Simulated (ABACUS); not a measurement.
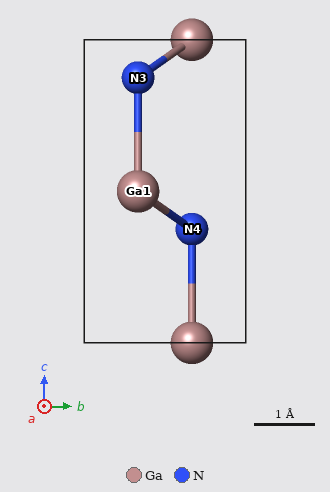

*The structure as given in the input (ball-and-stick view of the cell of the calculation, along the a axis; atoms are numbered from 1 in the order of the input).*

Near neighbours in the crystal (not all of them lie inside the picture): Ga has 4 N at 1.90 to 1.91 Å; N has 4 Ga at 1.90 to 1.91 Å.

## Single-point calculation at one volume of an equation of state, with input and output: GaN (part 1 of 2)

- system: GaN (P6₃mc, 4 atoms in the cell)
- method: Kohn-Sham DFT of a periodic cell, PBE, PseudoDojo NC SR 0.5 PBE standard, no spin polarisation (ABACUS 3.10.1)

The structure derives from an entry of the Crystallography Open Database. It belongs to a series of runs on one base structure; here: volume scaled by 0.94.

Output
```
ABACUS v3.10.1

               Atomic-orbital Based Ab-initio Computation at UStc

 ------------------------------------------------------------------------------------

 READING GENERAL INFORMATION
                           global_out_dir = OUT.GaN/
                           global_in_card = INPUT
                               pseudo_dir = ./
                              orbital_dir = ./
                                    DSIZE = 4
                                    GSIZE = 1

 READING UNITCELL INFORMATION
                                    ntype = 2
                  lattice constant (Bohr) = 5.88666
              lattice constant (Angstrom) = 3.11508

 READING ATOM TYPE 1
                               atom label = Ga
                      L=0, number of zeta = 3
                      L=1, number of zeta = 3
                      L=2, number of zeta = 3
                      L=3, number of zeta = 1
             number of atom for this type = 2

 READING ATOM TYPE 2
                               atom label = N
                      L=0, number of zeta = 3
                      L=1, number of zeta = 3
                      L=2, number of zeta = 2
                      L=3, number of zeta = 1
             number of atom for this type = 2

                        TOTAL ATOM NUMBER = 4
DIRECT COORDINATES
    atom                   x                   y                   z     mag                  vx                  vy                  vz
taud_Ga1            0.6666666667        0.3333333333        0.5000000000  0.0000        0.0000000000        0.0000000000        0.0000000000
taud_Ga2            0.3333333333        0.6666666667        0.0000000000  0.0000        0.0000000000        0.0000000000        0.0000000000
taud_N1            0.6666666667        0.3333333333        0.8750000000  0.0000        0.0000000000        0.0000000000        0.0000000000
taud_N2            0.3333333333        0.6666666667        0.3750000000  0.0000        0.0000000000        0.0000000000        0.0000000000

                          Volume (Bohr^3) = 286.988
                             Volume (A^3) = 42.5272

 Lattice vectors: (Cartesian coordinate: in unit of a_0)
                   +1                  +0                  +0
                 -0.5           +0.866025                  +0
                   +0                  +0            +1.62453
 Reciprocal vectors: (Cartesian coordinate: in unit of 2 pi/a_0)
                   +1            +0.57735                  -0
                   -0             +1.1547                  -0
                   +0                  -0           +0.615563
 The esolver type has been set to : ksdft_lcao

                PAO radial cut off (Bohr) = 10

 Read in pseudopotential file is Ga.upf
                     pseudopotential type = NC
          exchange-correlation functional = PBE
                 nonlocal core correction = 1
                        valence electrons = 13
                                     lmax = 2
                           number of zeta = 3
                     number of projectors = 6
                           L of projector = 0
                           L of projector = 0
                           L of projector = 1
                           L of projector = 1
                           L of projector = 2
                           L of projector = 2
                PAO radial cut off (Bohr) = 10

 Read in pseudopotential file is N.upf
                     pseudopotential type = NC
          exchange-correlation functional = PBE
                 nonlocal core correction = 1
                        valence electrons = 5
                                     lmax = 1
                           number of zeta = 2
                     number of projectors = 4
                           L of projector = 0
                           L of projector = 0
                           L of projector = 1
                           L of projector = 1
     initial pseudo atomic orbital number = 26

 SETUP THE ELECTRONS NUMBER
            electron number of element Ga = 13
      total electron number of element Ga = 26
             electron number of element N = 5
       total electron number of element N = 10
            AUTOSET number of electrons:  = 36
                           occupied bands = 18
                                   NLOCAL = 126
                                   NBANDS = 22
                                   NBANDS = 22
                                   NLOCAL = 126

%%%%%%%%%%%%%%%%%%%%%%%%%%%%%%%%%%%%%%%%%%%%%%%%%%%%%%%%%%%%%%%%%%%%%%%%%%%%%%%%%%%%%%%%%%%%%%%%%%%%%%%%%%
 Warning: the number of valence electrons in pseudopotential > 3 for Ga: [Ar] 3d10 4s2 4p1
 Pseudopotentials with additional electrons can yield (more) accurate outcomes, but may be less efficient.
 If you're confident that your chosen pseudopotential is appropriate, you can safely ignore this warning.
%%%%%%%%%%%%%%%%%%%%%%%%%%%%%%%%%%%%%%%%%%%%%%%%%%%%%%%%%%%%%%%%%%%%%%%%%%%%%%%%%%%%%%%%%%%%%%%%%%%%%%%%%%

 SETUP THE PLANE WAVE BASIS
 energy cutoff for charge/potential (unit:Ry) = 400
            fft grid for charge/potential = [ 40, 40, 64 ]
                        fft grid division = [ 5, 5, 4 ]
        big fft grid for charge/potential = [ 8, 8, 16 ]
                                     nbxx = 256
                                     nrxx = 25600

 SETUP PLANE WAVES FOR CHARGE/POTENTIAL
                    number of plane waves = 38779
                         number of sticks = 955

 PARALLEL PW FOR CHARGE/POTENTIAL
     PROC   COLUMNS(POT)             PW
        1            239           9697
        2            239           9697
        3            239           9695
        4            238           9690
 --------------- sum -------------------
        4            955          38779
                            number of |g| = 1676
                                  max |g| = 350.841
                                  min |g| = 1.33333

----------- Double Check Mixing Parameters Begin ------------
mixing_type: broyden
mixing_beta: 0.7
mixing_gg0: 1
mixing_gg0_min: 0.1
mixing_ndim: 8
----------- Double Check Mixing Parameters End ------------

 LATTICE VECTORS: (CARTESIAN COORDINATE: IN UNIT OF A0)
                   +1                  +0                  +0
                 -0.5           +0.866025                  +0
                   +0                  +0            +1.62453
                       right hand lattice = 1
                                   NORM_A = 1
                                   NORM_B = 1
                                   NORM_C = 1.62453
                           ALPHA (DEGREE) = 90
                           BETA  (DEGREE) = 90
                           GAMMA (DEGREE) = 120

 The lattice vectors have been changed (STRU_SIMPLE.cif)

(for optimal symmetric configuration:)
                             BRAVAIS TYPE = 4
                     BRAVAIS LATTICE NAME = 04. Hexagonal cell
                                    ibrav = 4
                                    IBRAV = 4
                                  BRAVAIS = HEXAGONAL CELL
                       LATTICE CONSTANT A = 1
                                C/A RATIO = 1.62453
Original cell was already a primitive cell.
                        ROTATION MATRICES = 24
              PURE POINT GROUP OPERATIONS = 6
                   SPACE GROUP OPERATIONS = 12
                                       C2 = 0
                                       C3 = 2
                                       C4 = 0
                                       C6 = 0
                                       S1 = 3
                                       S3 = 0
                                       S4 = 0
                                       S6 = 0
                              POINT GROUP = C_3v
                                       C2 = 1
                                       C3 = 2
                                       C4 = 0
                                       C6 = 2
                                       S1 = 6
                                       S3 = 0
                                       S4 = 0
                                       S6 = 0
               POINT GROUP IN SPACE GROUP = C_6v

 SETUP K-POINTS
                                    nspin = 1
                   Input type of k points = Monkhorst-Pack(Gamma)
                                   nkstot = 405
                       right hand lattice = 1
(for reciprocal lattice: )
                             BRAVAIS TYPE = 4
                     BRAVAIS LATTICE NAME = 04. Hexagonal cell
                                    ibrav = 4
                       right hand lattice = 1
(for k-lattice: )
                             BRAVAIS TYPE = 4
                     BRAVAIS LATTICE NAME = 04. Hexagonal cell
                                    ibrav = 4
                       right hand lattice = 1
                        ROTATION MATRICES = 24
                               nkstot_ibz = 36
K-POINTS REDUCTION ACCORDING TO SYMMETRY
     IBZ    DIRECT_X    DIRECT_Y    DIRECT_Z  WEIGHT  ibz2bz
       1  0.00000000  0.00000000  0.00000000  0.0025       0
       2 -0.11111111  0.11111111  0.00000000  0.0148       1
       3 -0.22222222  0.22222222  0.00000000  0.0148       2
       4 -0.33333333  0.33333333  0.00000000  0.0148       3
       5 -0.44444444  0.44444444  0.00000000  0.0148       4
       6 -0.11111111  0.22222222  0.00000000  0.0148      10
       7 -0.22222222  0.33333333  0.00000000  0.0296      11
       8 -0.33333333  0.44444444  0.00000000  0.0296      12
       9  0.44444444  0.44444444  0.00000000  0.0148      13
      10 -0.22222222  0.44444444  0.00000000  0.0148      20
      11  0.44444444  0.33333333  0.00000000  0.0296      21
      12  0.33333333  0.33333333  0.00000000  0.0049      30
      13  0.00000000  0.00000000  0.20000000  0.0049      81
      14 -0.11111111  0.11111111  0.20000000  0.0296      82
      15 -0.22222222  0.22222222  0.20000000  0.0296      83
      16 -0.33333333  0.33333333  0.20000000  0.0296      84
      17 -0.44444444  0.44444444  0.20000000  0.0296      85
      18 -0.11111111  0.22222222  0.20000000  0.0296      91
      19 -0.22222222  0.33333333  0.20000000  0.0593      92
      20 -0.33333333  0.44444444  0.20000000  0.0593      93
      21  0.44444444  0.44444444  0.20000000  0.0296      94
      22 -0.22222222  0.44444444  0.20000000  0.0296     101
      23  0.44444444  0.33333333  0.20000000  0.0593     102
      24  0.33333333  0.33333333  0.20000000  0.0099     111
      25  0.00000000  0.00000000  0.40000000  0.0049     162
      26 -0.11111111  0.11111111  0.40000000  0.0296     163
      27 -0.22222222  0.22222222  0.40000000  0.0296     164
      28 -0.33333333  0.33333333  0.40000000  0.0296     165
      29 -0.44444444  0.44444444  0.40000000  0.0296     166
      30 -0.11111111  0.22222222  0.40000000  0.0296     172
[... 6 further k points ...]

                               nkstot now = 36
[... K-POINTS DIRECT COORDINATES: 36 rows ...]

           k-point number in this process = 36
       minimum distributed K point number = 36
[... stars of the k points ...]

[... K-POINTS CARTESIAN COORDINATES: 36 rows ...]

[... K-POINTS DIRECT COORDINATES: 36 rows ...]

 SETUP PLANE WAVES FOR WAVE FUNCTIONS
     energy cutoff for wavefunc (unit:Ry) = 100
              fft grid for wave functions = [ 40, 40, 64 ]
                    number of plane waves = 6423
                         number of sticks = 295

 PARALLEL PW FOR WAVE FUNCTIONS
     PROC   COLUMNS(POT)             PW
        1             73           1605
        2             74           1606
        3             74           1606
        4             74           1606
 --------------- sum -------------------
        4            295           6423

 SET NONLOCAL PSEUDOPOTENTIAL PROJECTORS
 SET NONLOCAL PSEUDOPOTENTIAL PROJECTORS
 max number of nonlocal projetors among all species is 6

 -------------------------------------------
 SELF-CONSISTENT
 -------------------------------------------

 SETUP SEARCHING RADIUS FOR PROGRAM TO SEARCH ADJACENT ATOMS
                  longest orb rcut (Bohr) = 8
   longest nonlocal projector rcut (Bohr) = 1.94
                     search radius (Bohr) = 19.9
              searching radius is (Bohr)) = 19.9
         searching radius unit is (Bohr)) = 5.89
                         PeriodicBoundary = 1
                        Radius(unit:lat0) = 3.38
                                   glayer = [ 5, 5, 4 ]
                             glayer_minus = [ 4, 4, 3 ]

Find the coordinate range of the input atom(unit:lat0).
                                  min_tau = [ -6, -3.18, -4.87 ]
                                  max_tau = [ 6.5, 4.04, 6.3 ]
                                BoxNumber = [ 9, 9, 7 ]

 SETUP EXTENDED REAL SPACE GRID FOR GRID INTEGRATION
                          real space grid = [ 40, 40, 64 ]
                 big cell numbers in grid = [ 8, 8, 16 ]
             meshcell numbers in big cell = [ 5, 5, 4 ]
                        extended fft grid = [ 13, 13, 14 ]
                dimension of extened grid = [ 35, 35, 45 ]
                            UnitCellTotal = 75
              Atom number in sub-FFT-grid = 4
    Local orbitals number in sub-FFT-grid = 126
                                ParaV.nnr = 220161

                                 init_chg = atomic

 LCAO ALGORITHM --------------- ION=   1  ELEC=   1--------------------------------

 Density error is 0.121763035713
----------------------------------------------------------
     Energy           Rydberg                 eV
----------------------------------------------------------
 E_KohnSham     -347.0684965953      -4722.1091499901
 E_Harris       -347.1165562019      -4722.7630344827
 E_Fermi        0.8382198171         11.4045656887
----------------------------------------------------------

 LCAO ALGORITHM --------------- ION=   1  ELEC=   2--------------------------------

 Density error is 0.0732005375166
----------------------------------------------------------
     Energy           Rydberg                 eV
----------------------------------------------------------
 E_KohnSham     -347.4039994494      -4726.6739005012
 E_Harris       -347.7478154887      -4731.3517576995
 E_Fermi        1.0531417821         14.3287290381
----------------------------------------------------------

 LCAO ALGORITHM --------------- ION=   1  ELEC=   3--------------------------------

 Density error is 0.0146723905726
----------------------------------------------------------
     Energy           Rydberg                 eV
----------------------------------------------------------
 E_KohnSham     -347.4875160037      -4727.8102015167
 E_Harris       -347.4133202079      -4726.8007159263
 E_Fermi        0.9527000525         12.9621491992
----------------------------------------------------------

 LCAO ALGORITHM --------------- ION=   1  ELEC=   4--------------------------------

 Density error is 0.00170657980174
----------------------------------------------------------
     Energy           Rydberg                 eV
```

The command was `OMP_NUM_THREADS=1 mpirun -np 4 abacus > log`.
